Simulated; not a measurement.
**GaP: what the settings do to the optical spectrum**

Settings are changed, step by step, from a base run on GaP.

Calculated with an electronic-structure code; DFT, PBE, plane-wave PAW, default files, scalar-relativistic, independent-particle optical response without local fields.

### Step 1. Starting point

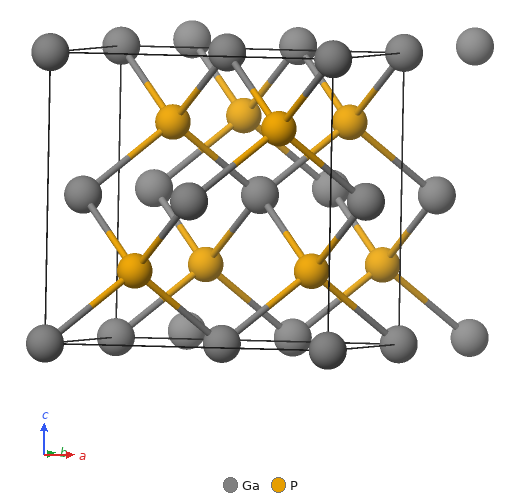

The starting structure, seen slightly off an axis (gallium grey, phosphorus orange). 1×2×1 cells are drawn. This picture shows the conventional cell, with its axes. Bonds to atoms that aren't drawn are left out. Some periodic images of atoms are drawn too.

Coordinates:

```cif
data_structure
_symmetry_space_group_name_H-M 'P 1'
_symmetry_Int_Tables_number 1
_cell_length_a 3.8541
_cell_length_b 3.8541
_cell_length_c 3.8541
_cell_angle_alpha 60.000
_cell_angle_beta 60.000
_cell_angle_gamma 60.000
_cell_volume 40.48
loop_
_atom_site_label
_atom_site_type_symbol
_atom_site_fract_x
_atom_site_fract_y
_atom_site_fract_z
_atom_site_occupancy
Ga1 Ga 0.00000 0.00000 0.00000 1
P2 P 0.75000 0.75000 0.75000 1
```

### Step 2. Spectrum

The spectrum is a sum over vertical transitions between filled and empty bands at the fixed density, so many empty bands are needed.

Input file input.yaml:

```yaml
crystal:
  lattice:
    - [0.0, 2.72525, 2.72525]
    - [2.72525, 0.0, 2.72525]
    - [2.72525, 2.72525, 0.0]
  atoms:
    - { symbol: Ga, position: [0.0, 0.0, 0.0] }
    - { symbol: P, position: [0.75, 0.75, 0.75] }
kpoints:
  mp_grid: { grid: [7, 7, 7] }
scf:
  occupations: { method: fixed }
hamiltonian:
  xc: pbe
  pseudopotentials: { kind: paw }
output:
  optics:
    e_range: [0, 20]
    de: 0.05
    sigma: 0.15
    nscf_kmesh: { grid: [8, 8, 8] }
    bands: { spectra_wanted_up_to: 20 }
```

Run with:

```
$ dft run input.yaml --threads 4 --pin off --max-ram 8192MiB --backend cpu --events-out ev --progress --plain --runs-dir out
```

Numbers of over 12 decimals in the logs are rounded to 6 here.

The program printed:

```text
[...]
Crystal: 2 atoms, lattice volume = 40.481 Å³
Basis set: ecut = 420 eV, 749 PW (Γ)
Bands: 13, of which v1, the nominal top of the filled ones, is band 9 counted from 1 (8 counted from 0)
[...]
Space group: F-43m (ITA 216), of the structure as read, at distance tolerance 3.4e-5 Å
k-points: 20 of 343 (time reversal used)
[...]
preconditioner: auto → none  [insulator: Δε(μ)=1.580 eV  Ē_g=15.508 eV  n_scr=14 (ndim 8)  ℏωp=24.8 eV  f_vac=0.011  ε∞_Penn≈3.5]
[...]
SCF 1 converged in 9 iterations: F = -4539.544212 eV  dr2 = 7.82e-12
[...]
SCF converged after 9 iterations
Free energy (F): -4539.544212 eV
[...]
Fermi energy:    7.087828 eV
[...]
(head of the table of spectra)
# eps_inf(xx yy zz) = 10.897215 10.897215 10.897215
# eps_inf_bands = all
# eps_inf_summed_bands(xx yy zz) = 10.850617 10.850617 10.850617
# eps_inf_completed(xx yy zz) = 10.897215 10.897215 10.897215
# k_sum = mesh_cells
# eps2_relative_error = 0.0035
# eps_inf_relative_error = 0.0037
# f_sum_n_eff(xx yy zz) = 8.717012 8.717012 8.717012 of n_electrons = 18.000000
# f_sum_n_eff_momentum_only(xx yy zz) = 8.952867 8.952867 8.952867
# n_bands = 30
# n_bands_set_by = photon_energy
# valid_up_to_ev = 29.045713
# evaluated_top_ev = 48.100000
# all_electron_strengths = true
# band_completion = completed
# lanczos_steps = 7
# wanted_up_to_ev = 20.000000
# change_inside_cells = 0.0003 (estimated)
```

Elapsed: 3.5 s, on 4 threads of AMD EPYC 7R13 (Zen 3), shared host; peak memory 0.61 GiB; 12 s of CPU time.

Numbers from this step:

| Quantity | Value |
| --- | --- |
| electronic dielectric constant ε∞, mean over x, y and z (by symmetry where fewer were run) | 10.90 |
| absorption onset, first axis (α over 10⁴ cm⁻¹, or the direct gap if that lies higher) | 1.906 eV |
| main peak of Im epsilon, first axis | 4.480 eV |
| centre of weight of the strongest loss peak in the window | 15.98 eV |
| photocurrent from vertical transitions in a film 500 nm thick on a perfect mirror (two passes), AM1.5G, no front reflection, all carriers collected | 16.70 mA/cm² |
| least direct gap on the mesh | 1.828 eV |
| bands summed | 30 |
| spectra valid up to | 29.05 eV |
| program's estimate of the k-sum error in Im epsilon | 0.35 % |
| electrons in the f-sum | 8.717 |

The Im ε, any direction has structure finer than the step of the table below, so its rows give means over 2 eV, whole bins alone (the curve runs from 0 to 20 eV). Peaks (eV: height): 4.5: 37.3.

Im ε, any direction against photon energy; means over each step:

```tsv
photon energy (eV)	Im ε, any direction
2	2.26
4	18.7
6	9.57
8	2.96
10	1.42
12	0.629
14	0.322
16	0.198
18	0.214
```

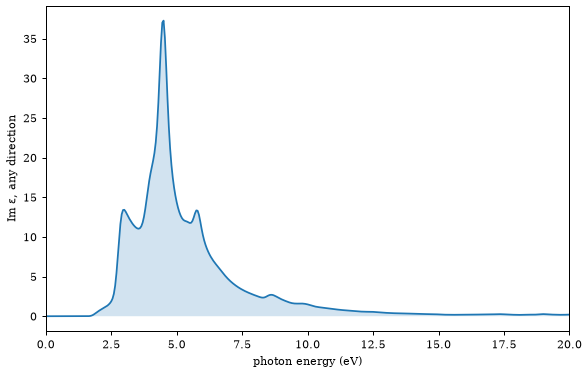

Im ε, any direction against photon energy.

### Step 3. Spin-orbit coupling

Spin-orbit coupling splits p, d and f bands, most on heavy atoms, and doubles the states to solve for.

This step: DFT, PBE, plane-wave PAW, default files, with spin-orbit coupling, independent-particle optical response without local fields.

Changes to input.yaml since step 2:

```diff
@@ -14,3 +14,6 @@
   xc: pbe
-  pseudopotentials: { kind: paw }
+  pseudopotentials: { kind: paw_fr }
+magnetization:
+  noncollinear: true
+  spin_orbit: true
 output:
```

The program printed:

```text
[...]
Crystal: 2 atoms, lattice volume = 40.481 Å³
Basis set: ecut = 420 eV, 749 PW (Γ)
Bands: 26, of which v1, the nominal top of the filled ones, is band 18 counted from 1 (17 counted from 0)
[...]
k-points: 20 of 343 (time reversal used)
[...]
SCF 1 converged in 9 iterations: F = -4539.628155 eV  dr2 = 1.96e-12
[...]
SCF converged after 9 iterations
Magnetization: |M| = 0.0000 μB,  M = (+0.0000, +0.0000, +0.0000) μB
[...]
Free energy (F): -4539.628155 eV
[...]
Fermi energy:    7.115325 eV
[...]
(head of the table of spectra)
# eps_inf(xx yy zz) = 10.898200 10.898200 10.898200
# eps_inf_bands = all
# eps_inf_summed_bands(xx yy zz) = 10.851602 10.851602 10.851602
# eps_inf_completed(xx yy zz) = 10.898200 10.898200 10.898200
# k_sum = mesh_cells
# eps2_relative_error = 0.0034
# eps_inf_relative_error = 0.0037
# f_sum_n_eff(xx yy zz) = 8.717323 8.717323 8.717323 of n_electrons = 18.000000
# f_sum_n_eff_momentum_only(xx yy zz) = 8.952943 8.952943 8.952943
# n_bands = 60
# n_bands_set_by = photon_energy
# valid_up_to_ev = 29.018336
# evaluated_top_ev = 48.200000
# all_electron_strengths = true
# band_completion = completed
# lanczos_steps = 7
# wanted_up_to_ev = 20.000000
# change_inside_cells = 0.0003 (estimated)
```

It took 18 s on 4 threads; peak memory 0.99 GiB; 67 s of CPU time.

Read-outs, printed or worked out from the files:

| Quantity | Value |
| --- | --- |
| main peak of Im epsilon, first axis | 4.481 eV |
| centre of weight of the strongest loss peak in the window | 15.97 eV |
| photocurrent from vertical transitions in a film 500 nm thick on a perfect mirror (two passes), AM1.5G, no front reflection, all carriers collected | 17.00 mA/cm² |
| least direct gap on the mesh | 1.801 eV |
| bands summed | 60 |
| spectra valid up to | 29.02 eV |
| program's estimate of the k-sum error in Im epsilon | 0.34 % |

The Im ε has structure finer than the step of the table below, so its rows give means over 1 eV, whole bins alone (the curve runs from 0 to 20 eV). Peaks (eV: height): base run 4.5: 37.3; spin-orbit coupling 4.5: 37.2.

The runs together. Im ε against photon energy; means over each step:

```tsv
photon energy (eV)	base run	spin-orbit coupling
1	0	0
2	0.660	0.663
3	9.89	9.89
4	19.8	19.8
5	17.9	17.9
6	10.1	10.1
7	4.72	4.72
8	2.71	2.71
9	2.16	2.16
10	1.42	1.42
11	0.905	0.906
12	0.611	0.612
13	0.437	0.437
14	0.323	0.323
15	0.226	0.226
16	0.191	0.194
17	0.231	0.227
18	0.192	0.196
19	0.225	0.223
```

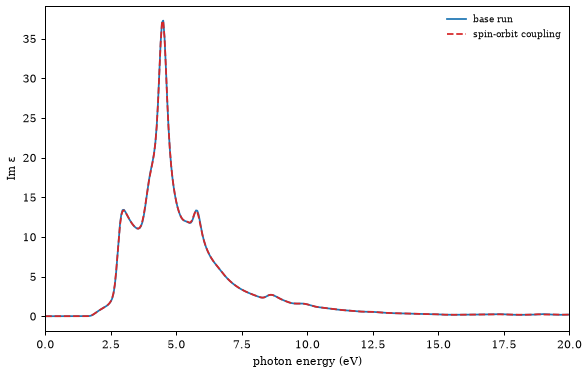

Im ε, plotted against photon energy.

ε∞ stays at 10.9, the least direct gap goes from 1.83 to 1.80 eV, the onset stays at 1.91 eV and the main peak stays at 4.48 eV, at 5 times the base run's time.

### Step 4. Outcome

```json
{"electronic dielectric constant ε∞, mean over x, y and z (by symmetry where fewer were run) (independent particles)": "10.9", "absorption onset, first axis (α over 10⁴ cm⁻¹, or the direct gap if that lies higher)": "1.91 eV", "main peak of Im epsilon, first axis": "4.48 eV", "centre of weight of the strongest loss peak in the window, first axis": "16.0 eV", "photocurrent from vertical transitions in a film 500 nm thick on a perfect mirror (two passes), AM1.5G, no front reflection, all carriers collected": "16.7 mA/cm²"}
```

What this shows: ε∞ changes by under 1 % in “spin-orbit coupling”. The absorption coefficient passes 10⁴ cm⁻¹ at 1.91 eV, inside the visible range. Excitons and phonon-assisted transitions are missing, and so are local fields; PBE gaps are as a rule too small, which pulls the onset down and ε∞ up. In the base run ε includes the program's bounded estimate of what the bands above those summed add.

[Logs are printed without paths, hosts, clocks, repeated set-up lines and the standing remarks that a program may print on its own settings, such as how far it seeks lower states.]

[Hosts, paths, dates, database ids (printed as entryN), source tags and the programs' standing remarks are cut or masked in the printed files.]
